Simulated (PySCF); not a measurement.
# singlet [PO2]+: levels of theory compared

Aim: a comparison of 6 runs (CAM-B3LYP/def2-TZVPP, M06-L/def2-TZVPP, PBE/def2-TZVPP, PBE0/def2-TZVPP, wB97X/def2-TZVPP, CCSD(T)/def2-TZVPP) of singlet [PO2]+. Input form: a Python script.

The calculation is run with PySCF 2.14.0.

4 further runs of the same task are left out: 4 set aside as unsound or not needed. Runs told in other sessions of the task aren't counted.

## Step 1: Starting point

[PO2]+ has 3 atoms, charge +1, and is taken as a singlet. SMILES of the parent species: `[O]P=O`. The coordinates come from a GFN2-xTB relaxation. That shape belongs to the parent species and isn't relaxed for this state.

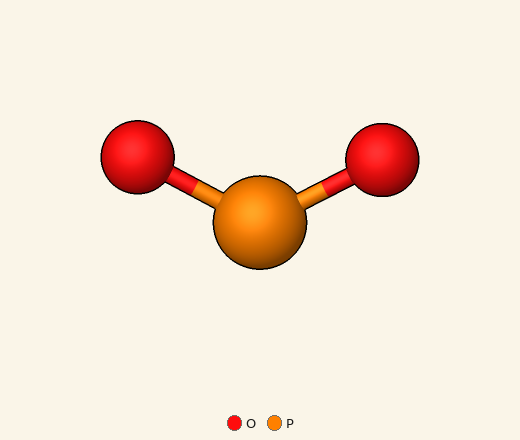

The structure, seen from a chosen angle (oxygen red, phosphorus orange).

## Step 2: The energy at CAM-B3LYP/def2-TZVPP (run 1)

The input, calc.py:

```python
from pyscf import gto, dft

system = gto.M(
    atom='''
O      0.331710     1.226310     0.317670
P     -0.403940     0.077030    -0.212130
O      0.072230    -1.303340    -0.105540
''',
    spin=0,
    max_memory=1860,
    verbose=4,
    basis='def2-tzvpp',
    charge=1,
)

mf = dft.RKS(system, xc='cam-b3lyp')
mf.conv_tol = 1e-10
mf.grids.level = 5
mf.kernel()
if not mf.converged:
    mf = mf.newton().run(mf.mo_coeff, mf.mo_occ)

e_tot = mf.e_tot
print('E(%s) = %.9f' % ('CAM-B3LYP', e_tot))
```

Started as:

```console
$ OMP_NUM_THREADS=1 python calc.py
```

The log of the run:

```text
PySCF version 2.14.0

[INPUT] num. atoms = 3
[INPUT] num. electrons = 30
[INPUT] charge = 1
[INPUT] spin (= nelec alpha-beta = 2S) = 0
[INPUT] symmetry False subgroup None
[INPUT] Mole.unit = angstrom
[INPUT] Symbol           X                Y                Z      unit          X                Y                Z       unit  Magmom
[INPUT]  1 O      0.331710000000   1.226310000000   0.317670000000 AA    0.626841052779   2.317390043815   0.600309297991 Bohr   0.0
[INPUT]  2 P     -0.403940000000   0.077030000000  -0.212130000000 AA   -0.763335970757   0.145565603375  -0.400867602804 Bohr   0.0
[INPUT]  3 O      0.072230000000  -1.303340000000  -0.105540000000 AA    0.136494917977  -2.462955647191  -0.199441695187 Bohr   0.0

nuclear repulsion = 99.8915577987568
number of shells = 36
number of NR pGTOs = 155
number of NR cGTOs = 104
basis = def2-tzvpp
ecp = {}

******** <class 'pyscf.dft.rks.RKS'> ********
method = RKS
initial guess = minao
damping factor = 0
level_shift factor = 0
DIIS = <class 'pyscf.scf.diis.CDIIS'>
diis_start_cycle = 1
diis_space = 8
diis_damp = 0
SCF conv_tol = 1e-10
SCF conv_tol_grad = None
SCF max_cycles = 50
direct_scf = True
direct_scf_tol = 1e-13
XC library pyscf.dft.libxc version 7.0.0
    S. Lehtola, C. Steigemann, M. J.T. Oliveira, and M. A.L. Marques.,  SoftwareX 7, 1–5 (2018)
XC functionals = cam-b3lyp
    T. Yanai, D. P. Tew, and N. C. Handy.,  Chem. Phys. Lett. 393, 51 (2004)
radial grids:
    Treutler-Ahlrichs [JCP 102, 346 (1995); DOI:10.1063/1.469408] (M4) radial grids

becke partition: Becke, JCP 88, 2547 (1988); DOI:10.1063/1.454033
pruning grids: <function nwchem_prune>
grids dens level: 5
symmetrized grids: False
atomic radii adjust function: <function treutler_atomic_radii_adjust>
small_rho_cutoff = 0
Set gradient conv threshold to 1e-05
Initial guess from minao.
tot grids = 129544
init E= -492.217501079017
  HOMO = -0.466846623007107  LUMO = -0.293249451331931  gap/eV = 4.72382
cycle= 1 E= -491.089291358488  delta_E= 1.13  |g|= 1.11  |ddm|= 2.08
  HOMO = -0.60793889951007  LUMO = -0.52015883294581  gap/eV = 2.38862
cycle= 2 E= -490.265495338173  delta_E= 0.824  |g|= 2.41  |ddm|= 2.06
  HOMO = -0.741506581334203  LUMO = -0.539637441765464  gap/eV = 5.49314
cycle= 3 E= -491.380110681253  delta_E= -1.11  |g|= 0.106  |ddm|= 1.23
  HOMO = -0.725890823849043  LUMO = -0.50851370169017  gap/eV = 5.91513
cycle= 4 E= -491.382132224156  delta_E= -0.00202  |g|= 0.0516  |ddm|= 0.0882
  HOMO = -0.731671013856046  LUMO = -0.50871931675912  gap/eV = 6.06682
cycle= 5 E= -491.38262653367  delta_E= -0.000494  |g|= 0.0148  |ddm|= 0.0211
  HOMO = -0.731822775739683  LUMO = -0.507304070328161  gap/eV = 6.10947
cycle= 6 E= -491.382702929962  delta_E= -7.64e-05  |g|= 0.00817  |ddm|= 0.0168
  HOMO = -0.731862094475659  LUMO = -0.507282535304498  gap/eV = 6.11112
cycle= 7 E= -491.382717271944  delta_E= -1.43e-05  |g|= 0.00335  |ddm|= 0.00539
  HOMO = -0.731923092512828  LUMO = -0.507422976750455  gap/eV = 6.10896
cycle= 8 E= -491.382722589842  delta_E= -5.32e-06  |g|= 0.000595  |ddm|= 0.00405
  HOMO = -0.731896481329507  LUMO = -0.507386860693742  gap/eV = 6.10922
cycle= 9 E= -491.382722998734  delta_E= -4.09e-07  |g|= 0.00012  |ddm|= 0.00155
  HOMO = -0.731901742341153  LUMO = -0.507392862261348  gap/eV = 6.10920
cycle= 10 E= -491.382723009426  delta_E= -1.07e-08  |g|= 2.94e-05  |ddm|= 0.000237
  HOMO = -0.731898906444549  LUMO = -0.507392341537518  gap/eV = 6.10913
cycle= 11 E= -491.38272301016  delta_E= -7.34e-10  |g|= 1.21e-05  |ddm|= 6.15e-05
  HOMO = -0.731898944632407  LUMO = -0.507393661494078  gap/eV = 6.10910
cycle= 12 E= -491.382723010212  delta_E= -5.18e-11  |g|= 2.18e-06  |ddm|= 1.34e-05
  HOMO = -0.731899275537877  LUMO = -0.507393570475529  gap/eV = 6.10911
Extra cycle  E= -491.382723010212  delta_E= -9.09e-13  |g|= 3.4e-06  |ddm|= 4.29e-06
converged SCF energy = -491.382723010212
E(CAM-B3LYP) = -491.382723010
```

It took 18 s on 1 thread of Arm Neoverse V2, shared host; peak memory 0.51 GiB.

## Step 3: A single-point energy at M06-L/def2-TZVPP (run 2)

The input, run.py:

```python
from pyscf import gto, dft

mol = gto.M(
    atom='''
O    0.331710   1.226310   0.317670
P   -0.403940   0.077030  -0.212130
O    0.072230  -1.303340  -0.105540
''',
    max_memory=1860,
    charge=1,
    verbose=3,
    spin=0,
    basis='def2-tzvpp',
)

mf = dft.RKS(mol, xc='m06-l')
mf.grids.level = 5
mf.conv_tol = 1e-10
mf.kernel()
if not mf.converged:
    mf = mf.newton().run(mf.mo_coeff, mf.mo_occ)

energy = mf.e_tot
print('E = %.10f Eh' % energy)
```

Started as:

```console
$ OMP_NUM_THREADS=1 python run.py
```

The log of the run:

```text
converged SCF energy = -491.41575841185
E = -491.4157584119 Eh
```

Wall time 23 s (1 thread of Arm Neoverse V2, shared host); peak memory 0.55 GiB.

Run 3 isn't shown in full; the table further down has it.

## Step 4: A single-point energy at PBE0/def2-TZVPP (run 4)

The input, calc.py:

```python
from pyscf import gto, dft

mol = gto.Mole()
mol.atom = '''
O    0.331710   1.226310   0.317670
P   -0.403940   0.077030  -0.212130
O    0.072230  -1.303340  -0.105540
'''
mol.basis = 'def2-tzvpp'
mol.max_memory = 1860
mol.verbose = 3
mol.charge = 1
mol.build()

ks = dft.RKS(mol)
ks.xc = 'pbe0'
ks.conv_tol = 1e-10
ks.grids.level = 5
ks.kernel()
if not ks.converged:
    ks = ks.newton().run(ks.mo_coeff, ks.mo_occ)

e_final = ks.e_tot
print('Final energy', e_final)
```

Started as:

```console
$ OMP_NUM_THREADS=1 python calc.py
```

The log of the run:

```text
converged SCF energy = -491.136892148193
Final energy -491.1368921481934
```

It took 11 s on 1 thread of Arm Neoverse V2, shared host; peak memory 0.51 GiB.

Run 5 isn't shown in full; the table further down has it.

## Step 5: The energy at CCSD(T)/def2-TZVPP (run 6)

The input, start.xyz:

```xyz
3

O      0.331710     1.226310     0.317670
P     -0.403940     0.077030    -0.212130
O      0.072230    -1.303340    -0.105540
```

The input, calc.py:

```python
from pyscf import gto, cc

system = gto.M(
    atom='start.xyz',
    max_memory=1860,
    spin=0,
    verbose=4,
    charge=1,
    basis='def2-tzvpp',
)

mf = system.RHF()
mf.conv_tol = 1e-10
mf.kernel()
if not mf.converged:
    mf = mf.newton().run(mf.mo_coeff, mf.mo_occ)

mycc = cc.CCSD(mf, frozen=7)
mycc.kernel()
e_t = mycc.ccsd_t()
e_final = mycc.e_tot + e_t
print('Final energy', e_final)
```

Started as:

```console
$ OMP_NUM_THREADS=1 python calc.py
```

The log of the run:

```text
PySCF version 2.14.0

[INPUT] num. atoms = 3
[INPUT] num. electrons = 30
[INPUT] charge = 1
[INPUT] spin (= nelec alpha-beta = 2S) = 0
[INPUT] symmetry False subgroup None
[INPUT] Mole.unit = angstrom
[INPUT] Symbol           X                Y                Z      unit          X                Y                Z       unit  Magmom
[INPUT]  1 O      0.331710000000   1.226310000000   0.317670000000 AA    0.626841052779   2.317390043815   0.600309297991 Bohr   0.0
[INPUT]  2 P     -0.403940000000   0.077030000000  -0.212130000000 AA   -0.763335970757   0.145565603375  -0.400867602804 Bohr   0.0
[INPUT]  3 O      0.072230000000  -1.303340000000  -0.105540000000 AA    0.136494917977  -2.462955647191  -0.199441695187 Bohr   0.0

nuclear repulsion = 99.8915577987568
number of shells = 36
number of NR pGTOs = 155
number of NR cGTOs = 104
basis = def2-tzvpp
ecp = {}

[... 45 lines left out ...]
converged SCF energy = -490.077092318149
[... 12 lines left out ...]
Init t2, MP2 energy = -490.71116547149  E_corr(MP2) -0.634073153340985
[... 17 lines left out ...]
CCSD converged
[... 2 lines left out ...]
Final energy -490.73220001560685
```

Run time: 38 s. Hardware: 1 thread of Arm Neoverse V2, shared host; peak memory 0.66 GiB.

## Step 6: Overview of the runs

| run | level | integration grid | frozen core orbitals | energy (Eh) | HOMO energy (eV) | LUMO energy (eV) | HOMO–LUMO gap (eV) | wall time |
| --- | --- | --- | --- | --- | --- | --- | --- | --- |
| 1 | CAM-B3LYP/def2-TZVPP | 5 | – | -491.382723 | -19.92 | -13.81 | 6.11 | 18 s |
| 2 | M06-L/def2-TZVPP | 5 | – | -491.415758 | -16.93 | -15.48 | 1.45 | 23 s |
| 3 | PBE/def2-TZVPP | 5 | – | -491.143222 | -16.81 | -15.76 | 1.05 | 11 s |
| 4 | PBE0/def2-TZVPP | 5 | – | -491.136892 | -18.47 | -14.92 | 3.55 | 11 s |
| 5 | wB97X/def2-TZVPP | 5 | – | -491.373622 | -20.87 | -12.64 | 8.23 | 19 s |
| 6 | CCSD(T)/def2-TZVPP | – | 7 | -490.732200 | -22.19 | -11.20 | 10.99 | 38 s |

## Step 7: Summary of results

```
                                          quantity          value
                               run 6: total energy  -490.73220 Eh
        run 6: HOMO energy (Hartree–Fock orbitals)      -22.19 eV
        run 6: LUMO energy (Hartree–Fock orbitals)      -11.20 eV
      run 6: HOMO–LUMO gap (Hartree–Fock orbitals)       10.99 eV
run 6: correlation energy (7 core orbitals frozen)     -655.1 mEh
                             run 6: (T) correction     -39.37 mEh
                              run 6: T1 diagnostic          0.029
```

**Reading.** Over runs 1, 2, 3, 4, 5 the HOMO–LUMO gap runs from 1.05 eV (PBE/def2-TZVPP) to 8.23 eV (wB97X/def2-TZVPP). Totals of different functionals can't be ranked against each other. All runs together took 2 min, the longest 38 s.
